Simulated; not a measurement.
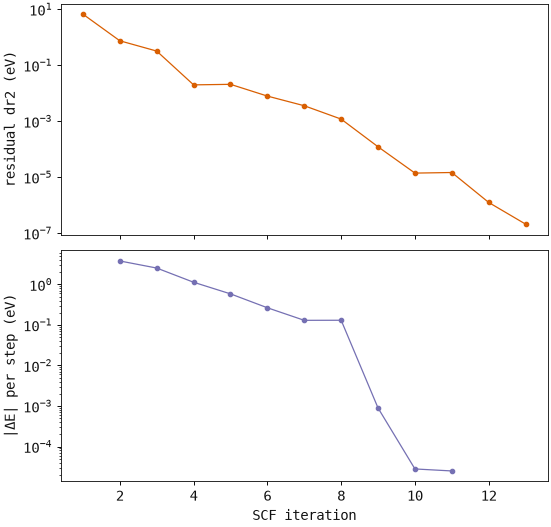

The plot shows the SCF iterations of a calculation: density residual dr2, step-to-step change of the Harris–Foulkes energy. Energy differences below 3 × 10⁻⁶ eV aren't drawn.

GdZnSi (P-6m2, 3 atoms in the cell); the program, DFT LDA+U, scalar-relativistic, plane waves, PAW; cutoff 420 eV, 8×8×8 k-mesh, Gaussian smearing of 0.05 eV, non-collinear spins, U = 7 eV on Gd f.

Was self-consistency reached?

Answer. It was still iterating, at step 13, when the time limit ended it. The residual is still falling at the last step (down to 2.1 × 10⁻⁷). The program keeps the magnetisation out of the quasi-Newton mixer until iteration 6 and then restarts the mixer with it.

What is the residual at the start and at the end?

Answer. It starts near 7 and ends near 2 × 10⁻⁷ eV.

The LDA+U single point behind this (3 atoms in its input) was stopped at its time limit after 4.2 min of wall time on 4 threads of Arm Neoverse V1, with a peak memory of 3.3 GiB. The host was shared, so the time is rough. The program was a development build.
